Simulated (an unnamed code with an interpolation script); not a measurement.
# Density of states of ZnIn₂S₄: LDA and G₀W₀

ZnIn₂S₄ in the cubic space group Fd3̄m; a = 10.590 Å. LDA levels and G₀W₀ quasiparticle levels, both computed with an electronic-structure code and interpolated to a dense mesh through Wannier functions; each level is drawn as a Gaussian (σ = 0.24 eV), and only the bands next to the gap are shown, the empty ones as far up as the interpolation can be trusted.

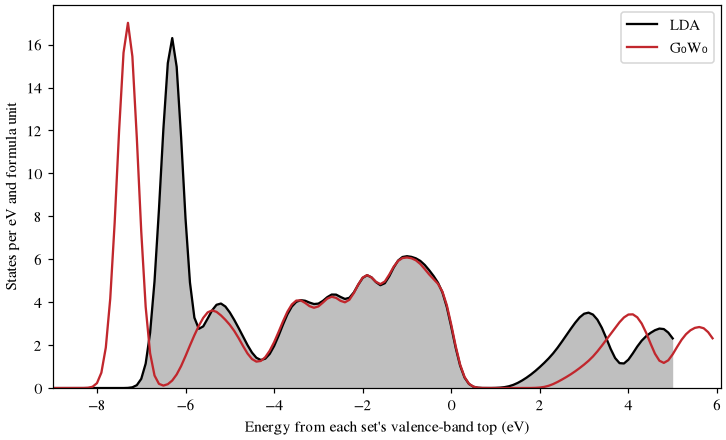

The quasiparticle correction widens the gap from 1.08 to 2.13 eV. The run has no spin–orbit coupling, which matters for In. With larger bases and denser meshes the G₀W₀ gap would still shift a little. It also depends on the LDA levels that it starts from.

Wall times in the study that this comes from, which may hold more runs than are used here (LDA, ZnIn2S4, 14 atoms, k-mesh 2×2×2, cutoff 420 eV), all on 1 × NVIDIA H100 80GB HBM3 (shared by up to 6 runs) with 2 threads of AMD EPYC 7R13 (Zen 3), shared host:

| run | empty bands | screening cutoff | frequencies | wall time |
| --- | --- | --- | --- | --- |
| SCF and Wannier overlaps | – | – | – | 14 s |
| G0W0 | 777 | 110 eV | contour deformation | 25 s |
